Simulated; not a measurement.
# Zone-centre vibrations of AlN

AlN (space group F4̄3m, No. 216), a = 4.333 Å. The modes were computed with LDA by linear response, at the computed lattice constants. Each line is drawn with a width of 8 cm⁻¹, chosen for the plot; the lines are those of transverse modes, and the longitudinal ones of polar modes lie higher.

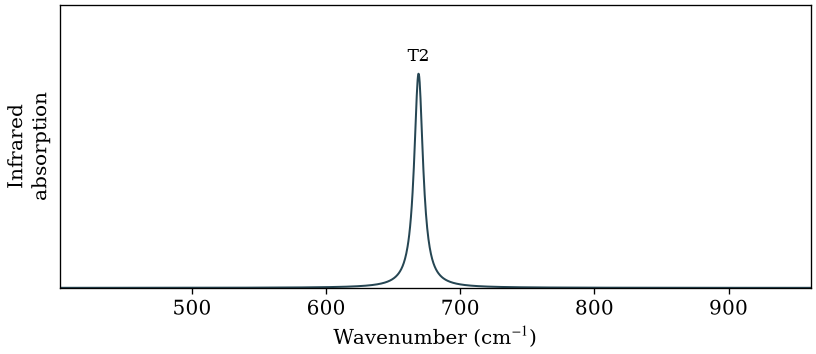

With two atoms in the primitive cell there are 3 optical modes. The two transverse ones lie at 668.9 cm⁻¹; the longitudinal one is lifted by its electric field. The vibrations raise the dielectric constant from 4.49 (electrons alone) to 8.24. By the Lyddane–Sachs–Teller relation the longitudinal partner of the single infrared mode then lies at 906 cm⁻¹.

This is not the usual form of AlN, which has the space group P6₃mc.

Run time: 31 s on 2 threads of Arm Neoverse N1, shared host (DFPT phonons, LDA, AlN, 2 atoms, k-mesh 8×8×8, cutoff 979.6 eV).
